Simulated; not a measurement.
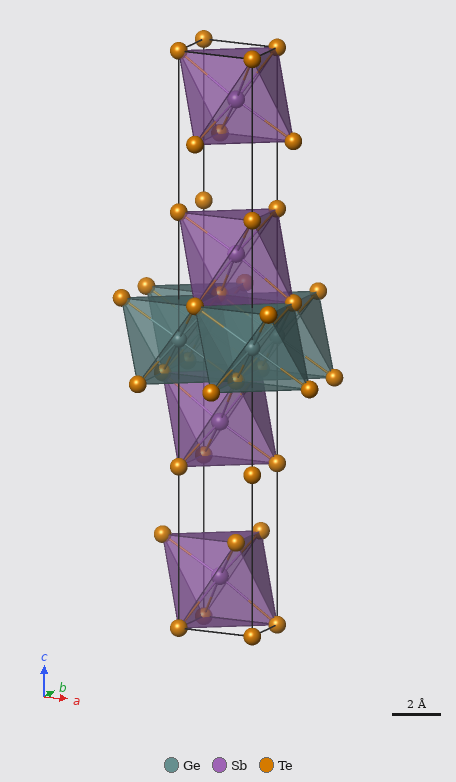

Figure 1. The starting structure (polyhedral view of the cell of the calculation, seen slightly off an axis; polyhedra are completed across the faces of the cell). An atom can appear more than once, as a periodic image.

**Geometry relaxation of GeSb$_{4}$Te$_{7}$ (part 1 of 3)**

The run: geometry relaxation of GeSb$_{4}$Te$_{7}$ (P-3m1, 12 atoms in the cell). Method and program: DFT LDA, scalar-relativistic, plane waves, PAW, no spin polarisation.

The structure derives from a Materials Project entry. It belongs to a series of runs on one base structure; here: relaxed again under DFT LDA, scalar-relativistic, plane waves, PAW.

The program's output
```
Engine: dft, x86_64-unknown-linux-gnu
Pseudopotentials: kind: paw
Pseudopotential: Ge, paw, valence charge 14, recommended cutoff 420 eV (normal), Ge.paw
Pseudopotential: Sb, paw, valence charge 15, recommended cutoff 420 eV (normal), Sb.paw
Pseudopotential: Te, paw, valence charge 16, recommended cutoff 420 eV (normal), Te.paw
Functional definition: SPW92
  exchange = slater_x
  correlation = pw_c
Crystal: 12 atoms, lattice volume = 397.173 Å³
Basis set: ecut = 420 eV, 7733 PW (Γ)
Bands: 112, of which v1, the nominal top of the filled ones, is band 93 counted from 1 (92 counted from 0)
Symmetry: 12 space group operations
Space group: P-3m1 (ITA 164), of the structure as read, at distance tolerance 7.4e-5 Å
k-points: 38 of 288
Non-local potential: Ge, projectors of the file, l = 0: 2, l = 1: 2, l = 2: 3, l = 3: 1
Non-local potential: Sb, projectors of the file, l = 0: 2, l = 1: 2, l = 2: 2, l = 3: 2
Non-local potential: Te, projectors of the file, l = 0: 2, l = 1: 2, l = 2: 2, l = 3: 2
PAW form: soft (Blöchl's): semilocal exchange-correlation on the pseudo side does not see the compensation charge
PAW frozen core: Ge, regenerated for the run's functional, and the local potential with it (the file was generated under x = pbe(κ = 0.804, μ = 0.2195149727645171), c = pbe(β = 0.06672455060314922))
PAW frozen core: Sb, regenerated for the run's functional, and the local potential with it (the file was generated under x = pbe(κ = 0.804, μ = 0.2195149727645171), c = pbe(β = 0.06672455060314922))
PAW frozen core: Te, regenerated for the run's functional, and the local potential with it (the file was generated under x = pbe(κ = 0.804, μ = 0.2195149727645171), c = pbe(β = 0.06672455060314922))
PAW one-centre angular grid: Ge, 590 points (default); XC on 64 Gauss nodes
PAW one-centre angular grid: Sb, 590 points (default); XC on 64 Gauss nodes
PAW one-centre angular grid: Te, 590 points (default); XC on 64 Gauss nodes
Initial density: superposition of atomic densities (neutral atoms: chi_scale 0, normalization atom), corrected by the library's trained network
Initial wavefunctions: pseudopotential atomic-orbital guess
Functional: x = slater, c = lda
SCF iter   1: F=—  HF=-77350.357930 eV  |F-HF|=—  |Δ(HF+E_count)|=         —  Δρ=4.87e-3  dr2=7.88e-2  ethr=1.77e-3  ⟨swp⟩=6.4  Hψ=16074  notcnv=0  defer=63
preconditioner: auto → Resta (q_TF=auto, 2.404 Å⁻¹)  ε∞=4.5  [insulator: Δε(μ)=0.298 eV  Ē_g=8.114 eV  σ=0.020 eV  W_gap=1.00  n_scr=96 (ndim 8)  ℏωp=15.1 eV  f_vac=0.028  D(μ)=0.00/eV (n_scr^D=0)  ε∞_Penn≈4.5]
SCF iter   2: F=—  HF=-77350.335097 eV  |F-HF|=—  |Δ(HF+E_count)|=   2.28e-2  Δρ=2.70e-3  dr2=7.40e-2  ethr=4.24e-5  ⟨swp⟩=2.8  Hψ=6318  notcnv=0  defer=467
SCF iter   3: F=—  HF=-77350.334767 eV  |F-HF|=—  |Δ(HF+E_count)|=   3.30e-4  Δρ=1.55e-3  dr2=1.26e-1  ethr=3.98e-5  ⟨swp⟩=3.1  Hψ=4828  notcnv=0  defer=467
SCF iter   4: F=—  HF=-77350.327453 eV  |F-HF|=—  |Δ(HF+E_count)|=   7.31e-3  Δρ=3.06e-4  dr2=5.79e-4  ethr=3.98e-5  ⟨swp⟩=2.3  Hψ=5034  notcnv=0  defer=465
SCF iter   5: F=—  HF=-77350.327284 eV  |F-HF|=—  |Δ(HF+E_count)|=   1.69e-4  Δρ=1.43e-4  dr2=3.70e-4  ethr=3.12e-7  ⟨swp⟩=2.0  Hψ=7294  notcnv=0  defer=462
SCF iter   6: F=—  HF=-77350.327239 eV  |F-HF|=—  |Δ(HF+E_count)|=   4.47e-5  Δρ=4.50e-5  dr2=4.71e-5  ethr=1.99e-7  ⟨swp⟩=2.0  Hψ=4408  notcnv=0  defer=462
SCF iter   7: F=—  HF=-77350.327330 eV  |F-HF|=—  |Δ(HF+E_count)|=   9.10e-5  Δρ=2.03e-5  dr2=1.88e-6  ethr=2.53e-8  ⟨swp⟩=2.0  Hψ=4262  notcnv=0  defer=462
SCF iter   8: F=—  HF=-77350.327330 eV  |F-HF|=—  |Δ(HF+E_count)|=   7.25e-9  Δρ=7.07e-6  dr2=2.74e-7  ethr=1.01e-9  ⟨swp⟩=2.0  Hψ=5984  notcnv=0  defer=462
SCF iter   9: F=-77350.327330 eV  HF=-77350.327330 eV  |F-HF|=1.82e-8  |Δ(HF+E_count)|=   4.83e-9  Δρ=1.71e-6  dr2=3.48e-8  ethr=5.38e-11  ⟨swp⟩=16.4  Hψ=34916  notcnv=0
SCF 1 converged in 9 iterations: F = -77350.327330 eV  dr2 = 3.48e-8
  greatest PAW one-centre occupation: 0.999 electrons in one spin orbital (limit 2), on the Te atom at site 10 (counted from 0), in its partial waves of l = 2
relax step   1: F+E_penalty+E_count = -77350.32733003 eV  Δ(F+E_penalty+E_count) = +0.000e0 eV  max|allowed force component| = 2.130e-1 eV/Å  Δτ_max = 0.0000 Å  P = -3.366 GPa  Ω = 397.173 Å³  (9 SCF iters, dr2 threshold 1.00e-7 eV, accepted)
Crystal: 12 atoms, lattice volume = 347.888 Å³
Basis set: ecut = 420 eV, 6703 PW (Γ)
Initial density: handed on by an earlier stage of this run
Initial wavefunctions: those handed on with the density
iter 1 solved again at ethr=1.16e-4 eV; its pass at ethr=3.10e-3 eV (dr2=2.16e-1 eV) is discarded
SCF iter   1: F=—  HF=-77350.659077 eV  |F-HF|=—  |Δ(HF+E_count)|=         —  Δρ=4.44e-3  dr2=2.15e-1  ethr=1.16e-4  ⟨swp⟩=3.4  Hψ=22256  notcnv=0
preconditioner: auto → Resta (q_TF=auto, 2.458 Å⁻¹)  ε∞=4.5  [insulator: Δε(μ)=0.026 eV  Ē_g=8.624 eV  σ=0.020 eV  W_gap=0.61  n_scr=96 (ndim 8)  ℏωp=16.2 eV  f_vac=0.007  D(μ)=0.40/eV (n_scr^D=2)  ε∞_Penn≈4.5]
SCF iter   2: F=—  HF=-77350.638223 eV  |F-HF|=—  |Δ(HF+E_count)|=   2.09e-2  Δρ=2.39e-3  dr2=2.57e-2  ethr=1.16e-4  ⟨swp⟩=3.3  Hψ=5304  notcnv=0  defer=2
SCF iter   3: F=—  HF=-77350.632468 eV  |F-HF|=—  |Δ(HF+E_count)|=   5.76e-3  Δρ=9.28e-4  dr2=5.61e-3  ethr=1.38e-5  ⟨swp⟩=2.1  Hψ=5403  notcnv=0  defer=19
SCF iter   4: F=—  HF=-77350.631394 eV  |F-HF|=—  |Δ(HF+E_count)|=   1.07e-3  Δρ=1.73e-4  dr2=3.06e-4  ethr=3.02e-6  ⟨swp⟩=2.1  Hψ=6126  notcnv=0  defer=19
SCF iter   5: F=—  HF=-77350.631434 eV  |F-HF|=—  |Δ(HF+E_count)|=   4.01e-5  Δρ=7.49e-5  dr2=2.11e-5  ethr=1.64e-7  ⟨swp⟩=2.0  Hψ=7047  notcnv=0  defer=19
SCF iter   6: F=—  HF=-77350.631436 eV  |F-HF|=—  |Δ(HF+E_count)|=   2.16e-6  Δρ=2.72e-5  dr2=3.75e-6  ethr=1.13e-8  ⟨swp⟩=2.0  Hψ=5649  notcnv=0  defer=19
SCF iter   7: F=-77350.631435 eV  HF=-77350.631435 eV  |F-HF|=5.09e-9  |Δ(HF+E_count)|=   1.02e-6  Δρ=7.39e-6  dr2=2.11e-7  ethr=6.45e-10  ⟨swp⟩=13.4  Hψ=37731  notcnv=0
SCF 2 converged in 7 iterations: F = -77350.631435 eV  dr2 = 2.11e-7
relax step   2: F+E_penalty+E_count = -77350.63143504 eV  Δ(F+E_penalty+E_count) = -3.041e-1 eV  max|allowed force component| = 2.541e-1 eV/Å  Δτ_max = 0.1329 Å  P = +2.281 GPa  Ω = 347.888 Å³  energy of the carried Pulay correction = +1.133e-2 eV  (7 SCF iters, dr2 threshold 1.20e-6 eV, accepted)
Crystal: 12 atoms, lattice volume = 360.825 Å³
Basis set: ecut = 420 eV, 7021 PW (Γ)
iter 1 solved again at ethr=7.25e-6 eV; its pass at ethr=3.10e-3 eV (dr2=1.35e-2 eV) is discarded
SCF iter   1: F=—  HF=-77350.747249 eV  |F-HF|=—  |Δ(HF+E_count)|=         —  Δρ=1.49e-3  dr2=1.28e-2  ethr=7.25e-6  ⟨swp⟩=4.7  Hψ=20939  notcnv=0
preconditioner: auto → Resta (q_TF=auto, 2.443 Å⁻¹)  ε∞=4.5  [insulator: Δε(μ)=0.073 eV  Ē_g=8.449 eV  σ=0.020 eV  W_gap=0.99  n_scr=96 (ndim 8)  ℏωp=15.9 eV  f_vac=0.010  D(μ)=0.01/eV (n_scr^D=0)  ε∞_Penn≈4.5]
SCF iter   2: F=—  HF=-77350.745334 eV  |F-HF|=—  |Δ(HF+E_count)|=   1.92e-3  Δρ=9.03e-4  dr2=4.67e-3  ethr=6.89e-6  ⟨swp⟩=1.0  Hψ=4256  notcnv=0
SCF iter   3: F=—  HF=-77350.744315 eV  |F-HF|=—  |Δ(HF+E_count)|=   1.02e-3  Δρ=1.20e-4  dr2=9.80e-5  ethr=2.51e-6  ⟨swp⟩=2.1  Hψ=5527  notcnv=0
SCF iter   4: F=—  HF=-77350.744411 eV  |F-HF|=—  |Δ(HF+E_count)|=   9.62e-5  Δρ=5.01e-5  dr2=1.14e-5  ethr=5.27e-8  ⟨swp⟩=2.0  Hψ=5691  notcnv=0
SCF iter   5: F=—  HF=-77350.744412 eV  |F-HF|=—  |Δ(HF+E_count)|=   1.39e-6  Δρ=1.56e-5  dr2=1.41e-6  ethr=6.11e-9  ⟨swp⟩=2.0  Hψ=5700  notcnv=0
SCF iter   6: F=-77350.744412 eV  HF=-77350.744412 eV  |F-HF|=1.55e-7  |Δ(HF+E_count)|=   4.95e-7  Δρ=5.85e-6  dr2=1.88e-7  ethr=6.45e-10  ⟨swp⟩=13.5  Hψ=36516  notcnv=0
SCF 3 converged in 6 iterations: F = -77350.744412 eV  dr2 = 1.88e-7
relax step   3: F+E_penalty+E_count = -77350.74441155 eV  Δ(F+E_penalty+E_count) = -1.130e-1 eV  max|allowed force component| = 8.230e-2 eV/Å  Δτ_max = 0.0536 Å  P = -0.093 GPa  Ω = 360.825 Å³  energy of the carried Pulay correction = +8.123e-3 eV  (6 SCF iters, dr2 threshold 1.20e-6 eV, accepted)
Crystal: 12 atoms, lattice volume = 357.079 Å³
Basis set: ecut = 420 eV, 6947 PW (Γ)
iter 1 solved again at ethr=7.70e-6 eV; its pass at ethr=3.10e-3 eV (dr2=1.43e-2 eV) is discarded
SCF iter   1: F=—  HF=-77350.759689 eV  |F-HF|=—  |Δ(HF+E_count)|=         —  Δρ=1.48e-3  dr2=1.42e-2  ethr=7.70e-6  ⟨swp⟩=3.9  Hψ=22075  notcnv=0
preconditioner: auto → Kerker (q_TF=auto, 2.447 Å⁻¹)  [metal: Δε(μ)=0.014 eV  Ē_g=8.466 eV  σ=0.020 eV  W_gap=0.37  n_scr=94 (ndim 8)  ℏωp=16.0 eV  f_vac=0.006  D(μ)=0.45/eV (n_scr^D=2)]
SCF iter   2: F=—  HF=-77350.758681 eV  |F-HF|=—  |Δ(HF+E_count)|=   1.01e-3  Δρ=8.24e-4  dr2=5.76e-3  ethr=7.63e-6  ⟨swp⟩=1.0  Hψ=4256  notcnv=0
SCF iter   3: F=—  HF=-77350.758308 eV  |F-HF|=—  |Δ(HF+E_count)|=   3.73e-4  Δρ=1.37e-4  dr2=9.74e-4  ethr=3.10e-6  ⟨swp⟩=1.0  Hψ=4256  notcnv=0
SCF iter   4: F=—  HF=-77350.758281 eV  |F-HF|=—  |Δ(HF+E_count)|=   2.73e-5  Δρ=7.36e-5  dr2=3.21e-4  ethr=5.23e-7  ⟨swp⟩=1.0  Hψ=4256  notcnv=0
SCF iter   5: F=—  HF=-77350.758356 eV  |F-HF|=—  |Δ(HF+E_count)|=   7.50e-5  Δρ=5.16e-5  dr2=1.39e-4  ethr=1.73e-7  ⟨swp⟩=2.0  Hψ=4554  notcnv=0
SCF iter   6: F=—  HF=-77350.758343 eV  |F-HF|=—  |Δ(HF+E_count)|=   1.24e-5  Δρ=2.83e-5  dr2=3.93e-5  ethr=7.48e-8  ⟨swp⟩=2.0  Hψ=4638  notcnv=0
SCF iter   7: F=—  HF=-77350.758341 eV  |F-HF|=—  |Δ(HF+E_count)|=   2.72e-6  Δρ=1.25e-5  dr2=8.21e-6  ethr=2.12e-8  ⟨swp⟩=2.0  Hψ=4512  notcnv=0
SCF iter   8: F=—  HF=-77350.758340 eV  |F-HF|=—  |Δ(HF+E_count)|=   4.90e-7  Δρ=5.37e-6  dr2=1.98e-6  ethr=4.41e-9  ⟨swp⟩=1.0  Hψ=4257  notcnv=0
SCF iter   9: F=-77350.758340 eV  HF=-77350.758340 eV  |F-HF|=2.74e-7  |Δ(HF+E_count)|=   1.40e-7  Δρ=3.28e-6  dr2=3.07e-7  ethr=2.28e-10  ⟨swp⟩=10.7  Hψ=28473  notcnv=0
SCF 4 converged in 9 iterations: F = -77350.758340 eV  dr2 = 3.07e-7
  greatest PAW one-centre occupation: 0.999 electrons in one spin orbital (limit 2), on the Te atom at site 6 (counted from 0), in its partial waves of l = 2
relax step   4: F+E_penalty+E_count = -77350.75833986 eV  Δ(F+E_penalty+E_count) = -1.393e-2 eV  max|allowed force component| = 5.096e-2 eV/Å  Δτ_max = 0.0694 Å  P = +0.071 GPa  Ω = 357.079 Å³  energy of the carried Pulay correction = +9.032e-3 eV  (9 SCF iters, dr2 threshold 4.23e-7 eV, accepted)
Crystal: 12 atoms, lattice volume = 357.576 Å³
Basis set: ecut = 420 eV, 6983 PW (Γ)
iter 1 solved again at ethr=1.12e-6 eV; its pass at ethr=3.10e-3 eV (dr2=2.08e-3 eV) is discarded
SCF iter   1: F=—  HF=-77350.759042 eV  |F-HF|=—  |Δ(HF+E_count)|=         —  Δρ=2.67e-4  dr2=2.12e-3  ethr=1.12e-6  ⟨swp⟩=3.0  Hψ=17693  notcnv=0
preconditioner: auto → Kerker (q_TF=auto, 2.447 Å⁻¹)  [metal: Δε(μ)=0.003 eV  Ē_g=8.464 eV  σ=0.020 eV  W_gap=0.07  n_scr=94 (ndim 8)  ℏωp=16.0 eV  f_vac=0.007  D(μ)=0.43/eV (n_scr^D=2)]
SCF iter   2: F=—  HF=-77350.758950 eV  |F-HF|=—  |Δ(HF+E_count)|=   9.21e-5  Δρ=1.57e-4  dr2=1.00e-3  ethr=1.12e-6  ⟨swp⟩=1.0  Hψ=4256  notcnv=0
SCF iter   3: F=—  HF=-77350.758879 eV  |F-HF|=—  |Δ(HF+E_count)|=   7.11e-5  Δρ=4.60e-5  dr2=1.48e-4  ethr=5.38e-7  ⟨swp⟩=1.0  Hψ=4256  notcnv=0
SCF iter   4: F=—  HF=-77350.758960 eV  |F-HF|=—  |Δ(HF+E_count)|=   8.07e-5  Δρ=2.70e-5  dr2=2.71e-5  ethr=7.93e-8  ⟨swp⟩=1.0  Hψ=4256  notcnv=0
SCF iter   5: F=—  HF=-77350.758958 eV  |F-HF|=—  |Δ(HF+E_count)|=   1.58e-6  Δρ=1.24e-5  dr2=8.45e-6  ethr=1.46e-8  ⟨swp⟩=2.0  Hψ=5674  notcnv=0
SCF iter   6: F=—  HF=-77350.758958 eV  |F-HF|=—  |Δ(HF+E_count)|=   5.04e-7  Δρ=7.29e-6  dr2=3.18e-6  ethr=4.54e-9  ⟨swp⟩=2.0  Hψ=5173  notcnv=0
SCF iter   7: F=—  HF=-77350.758957 eV  |F-HF|=—  |Δ(HF+E_count)|=   2.35e-7  Δρ=3.63e-6  dr2=1.32e-6  ethr=1.71e-9  ⟨swp⟩=2.0  Hψ=4647  notcnv=0
SCF iter   8: F=—  HF=-77350.758957 eV  |F-HF|=—  |Δ(HF+E_count)|=   7.87e-8  Δρ=1.94e-6  dr2=2.68e-7  ethr=7.10e-10  ⟨swp⟩=1.0  Hψ=4256  notcnv=0
SCF iter   9: F=-77350.758957 eV  HF=-77350.758957 eV  |F-HF|=3.09e-8  |Δ(HF+E_count)|=   1.99e-8  Δρ=1.16e-6  dr2=3.52e-8  ethr=8.73e-11  ⟨swp⟩=11.1  Hψ=27538  notcnv=0
SCF 5 converged in 9 iterations: F = -77350.758957 eV  dr2 = 3.52e-8
relax step   5: F+E_penalty+E_count = -77350.75895735 eV  Δ(F+E_penalty+E_count) = -6.175e-4 eV  max|allowed force component| = 1.037e-2 eV/Å  Δτ_max = 0.0136 Å  P = +0.010 GPa  Ω = 357.576 Å³  energy of the carried Pulay correction = +8.910e-3 eV  (9 SCF iters, dr2 threshold 1.62e-7 eV, accepted)
Crystal: 12 atoms, lattice volume = 357.535 Å³
iter 1 solved again at ethr=1.16e-8 eV; its pass at ethr=3.10e-3 eV (dr2=2.15e-5 eV) is discarded
SCF iter   1: F=—  HF=-77350.758989 eV  |F-HF|=—  |Δ(HF+E_count)|=         —  Δρ=8.42e-5  dr2=2.44e-5  ethr=1.16e-8  ⟨swp⟩=3.4  Hψ=18225  notcnv=0
preconditioner: auto → Kerker (q_TF=auto, 2.447 Å⁻¹)  [metal: Δε(μ)=0.002 eV  Ē_g=8.462 eV  σ=0.020 eV  W_gap=0.06  n_scr=94 (ndim 8)  ℏωp=16.0 eV  f_vac=0.007  D(μ)=0.44/eV (n_scr^D=2)]
SCF iter   2: F=—  HF=-77350.758985 eV  |F-HF|=—  |Δ(HF+E_count)|=   3.86e-6  Δρ=4.78e-5  dr2=9.03e-6  ethr=1.16e-8  ⟨swp⟩=1.0  Hψ=4256  notcnv=0
SCF iter   3: F=—  HF=-77350.759073 eV  |F-HF|=—  |Δ(HF+E_count)|=   8.77e-5  Δρ=8.94e-6  dr2=8.10e-7  ethr=4.85e-9  ⟨swp⟩=2.0  Hψ=5643  notcnv=0
SCF iter   4: F=—  HF=-77350.759073 eV  |F-HF|=—  |Δ(HF+E_count)|=   1.40e-7  Δρ=3.72e-6  dr2=4.41e-7  ethr=4.35e-10  ⟨swp⟩=2.0  Hψ=5695  notcnv=0
SCF iter   5: F=—  HF=-77350.759073 eV  |F-HF|=—  |Δ(HF+E_count)|=   1.96e-8  Δρ=2.03e-6  dr2=2.67e-7  ethr=2.37e-10  ⟨swp⟩=2.0  Hψ=4446  notcnv=0
SCF iter   6: F=—  HF=-77350.759073 eV  |F-HF|=—  |Δ(HF+E_count)|=   7.48e-9  Δρ=1.18e-6  dr2=1.25e-7  ethr=1.43e-10  ⟨swp⟩=2.0  Hψ=4446  notcnv=0
SCF iter   7: F=—  HF=-77350.759073 eV  |F-HF|=—  |Δ(HF+E_count)|=   7.89e-9  Δρ=4.74e-7  dr2=2.00e-8  ethr=6.73e-11  ⟨swp⟩=1.0  Hψ=4257  notcnv=0
SCF iter   8: F=-77350.759073 eV  HF=-77350.759073 eV  |F-HF|=1.46e-9  |Δ(HF+E_count)|=   1.41e-9  Δρ=3.01e-7  dr2=1.54e-9  ethr=3.62e-12  ⟨swp⟩=9.4  Hψ=24149  notcnv=0
SCF 6 converged in 8 iterations: F = -77350.759073 eV  dr2 = 1.54e-9
```

Time and hardware: the LDA cell relaxation behind this (12 atoms in its input) needed 6.7 min of wall time on 4 threads of Intel Xeon at 2.5 GHz (Skylake/Cascade Lake), with a peak memory of 1.9 GiB. Launch command: `dft run input.yaml --threads 4 --pin off --max-ram 10240MiB --backend cpu --events-out ev --progress --plain --runs-dir out`. The host was shared, so the time is rough. The program was a development build.
